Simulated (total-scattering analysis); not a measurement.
# NaF at different temperatures

Shown are three simulated samples of NaF that differ in temperature. The method: classical molecular dynamics, Lennard-Jones and Coulomb ion parameters for SPC/E (Joung and Cheatham, J. Phys. Chem. B 112, 9020 (2008)), full charges. Each curve is an average over some 8 ps. The melt was made from a random start and cooled at 100 K/ps.

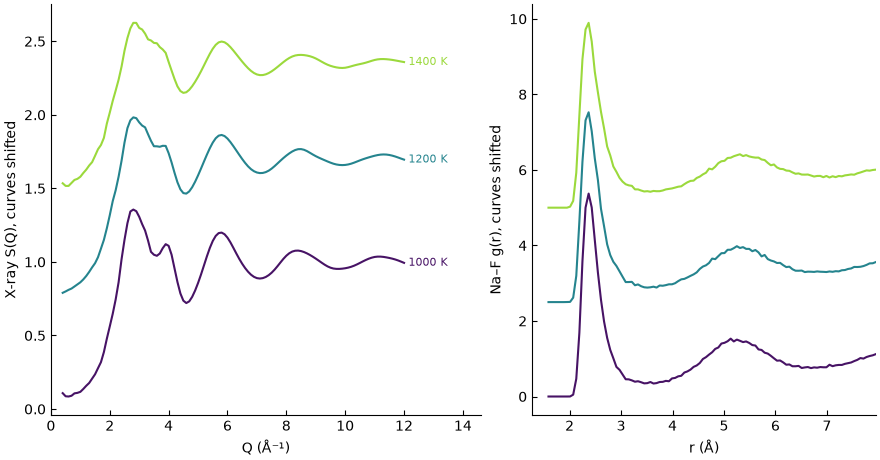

| temperature (K) | density (g/cm³) | highest peak of S(Q) (Å⁻¹) | S there | Na–F distance (Å) | F around Na up to 3.6 Å |
| --- | --- | --- | --- | --- | --- |
| 1000 | 1.88 | 2.81 | 1.36 | 2.36 | 5.7 |
| 1200 | 1.76 | 2.83 | 1.28 | 2.36 | 5.4 |
| 1400 | 1.63 | 2.85 | 1.28 | 2.35 | 5.2 |

The highest peak of S(Q) hardly changes in height between 1400 and 1000 K (1.28 and 1.36). The hottest sample is 13.2 % less dense than the coldest.

Run time: 39 s on 1 thread of AMD EPYC 9R45 (Zen 5), shared host (LAMMPS, dynamics of 29102 steps in all, NaF, 600 atoms).
